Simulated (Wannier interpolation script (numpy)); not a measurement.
# Spin Hall conductivity of AlRu as the cell is strained

AlRu (space group Pm3̄m, No. 221), a = 2.992 Å. The sum runs over 105 × 105 × 105 k-points of a Wannier model, built from a PBE run with spin–orbit coupling in Quantum ESPRESSO on 5 × 5 × 5 points, with Fermi occupations at 300 K. σ^z_xy is the flow along x of spin along z, driven by a field along y. Values are in (ħ/e) S/cm and double in the other common unit, ħ/2e. The other runs scale all edges of this cell.

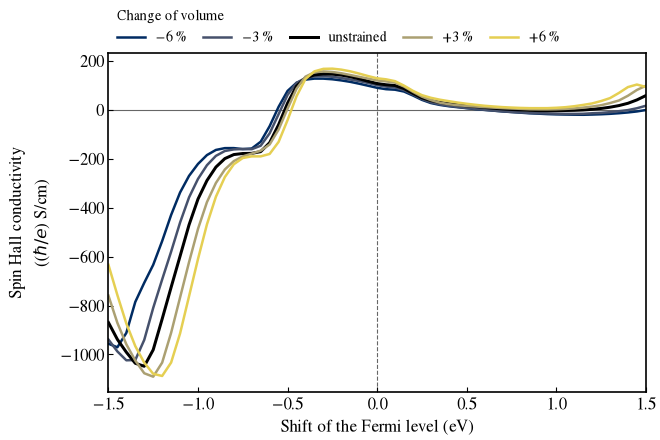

| change of volume | cell volume (Å³) | spin Hall conductivity σ^z_xy at the Fermi level ((ħ/e) S/cm) |
| --- | --- | --- |
| −6 % | 25.17 | 89 |
| −3 % | 25.97 | 100 |
| unstrained | 26.77 | 107 |
| +3 % | 27.58 | 119 |
| +6 % | 28.38 | 128 |

At the Fermi level the spin Hall conductivity σ^z_xy rises steadily from 89 to 128 (ħ/e) S/cm as the cell grows. Each curve has its own Fermi level as zero. This is the intrinsic part alone; skew scattering and side jump are left out.

Values given without a source come from calculations.

Measured cost of this study's runs, whether or not they are used above (PBE, spin-orbit, AlRu, 2 atoms, cutoff 966 eV), on shared hosts:

| program | run | k-mesh | hardware | runs | wall time |
| --- | --- | --- | --- | --- | --- |
| Quantum ESPRESSO's pw.x | SCF | 7×7×7 | 8 MPI ranks of Intel Xeon at 2.60GHz (Ice Lake) | 5 | 4.5 to 4.7 s each |
| Quantum ESPRESSO's pw.x | states at fixed density | 5×5×5 | 8 MPI ranks of Intel Xeon at 2.60GHz (Ice Lake) | 5 | 30 to 32 s each |
| Wannier interpolation script | sums over meshes up to 105×105×105 | 5×5×5 | 8 threads of Intel Xeon at 2.60GHz (Ice Lake) | 5 | 19 to 22 s each |

Each time is that of one step. Some steps read the files of earlier runs, which need not all be listed here.
